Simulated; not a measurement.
# How the magnetic order of EuTiO₃ melts

EuTiO₃, cubic, space group Pm3̄m (No. 221), with a = 3.905 Å. Classical Heisenberg spins (512 of them), simulated by Monte Carlo with exchange couplings computed with PBE with a Hubbard term (U − J = 6.0 eV on Eu and 3.0 eV on Ti, a chosen value on which the result depends).

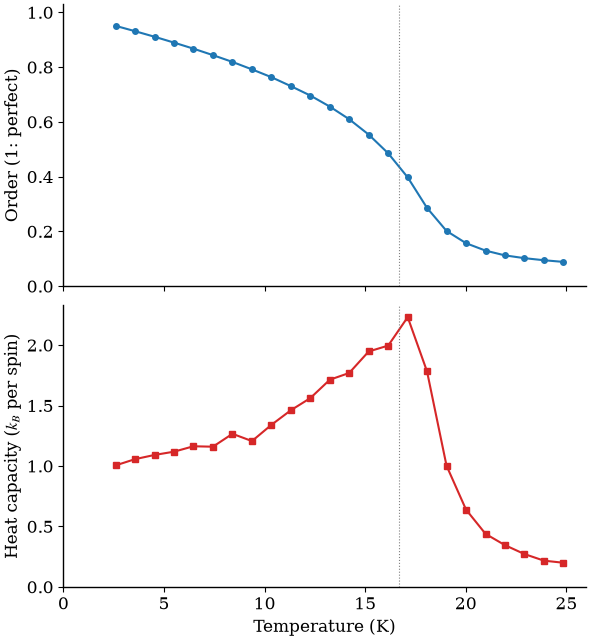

The heat capacity peaks near 16.7 K, where the ferromagnetic order breaks down. Mean-field theory with the same couplings puts the transition at 21.2 K, about 30 % higher, because it leaves out the fluctuations of neighbouring spins. Couplings and temperature belong to the order that was computed; the real material may order differently. Above the peak a little order remains because the simulated piece of crystal is finite, and the scatter of the points is statistical. Towards low temperature the heat capacity tends to one k_B per spin, not to zero: the spins are classical vectors.

Run time: 2.3 min on 4 threads of Arm Neoverse N1, shared host (SCF, exchange couplings and bands, from a saved state, PBE+U, spin-polarised, EuTiO3, 5 atoms, k-mesh 8×8×8, cutoff 420 eV). The earlier runs whose files it reads are not counted.
